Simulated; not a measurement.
# Birefringence of HgS

HgS (space group P3₂21, No. 154); a = 4.145 Å and c = 9.496 Å. The response was computed with PBE, from independent transitions between the bands, on a mesh of 9 × 9 × 3 k-points with the bands interpolated in between.

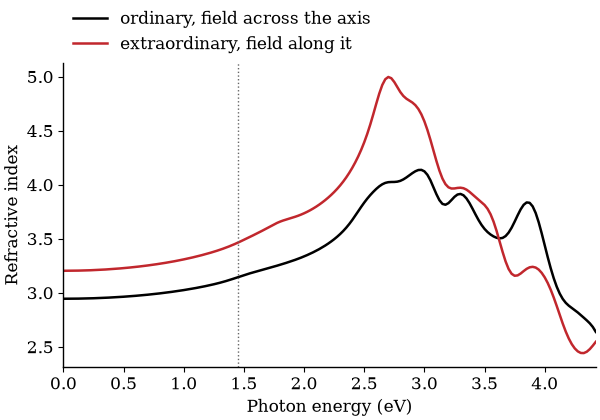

```
photon energy (eV)  ordinary  extraordinary  difference
                 0     2.945          3.204       0.259
                 1     3.025          3.309       0.284
```

In this calculation the crystal is optically positive below the gap: light polarised along the optic axis sees the higher index, and the difference far below the gap is 0.259. At 1.3 eV, just below the smallest vertical gap of 1.45 eV, it is 0.305. The dotted line marks that gap. Local fields are left out. They act differently on the two directions and can change the difference.

Excitons, which would raise the index near the gap, are left out. PBE as a rule gives too small a gap, while the missing spin–orbit coupling, sizeable for Hg, as a rule widens it.

The run (SCF, optical response and bands, PBE, HgS, 6 atoms, k-mesh 6×6×3, cutoff 420 eV, dense mesh 9×9×3) took 2.2 min on 4 threads of Arm Neoverse V1, shared host.
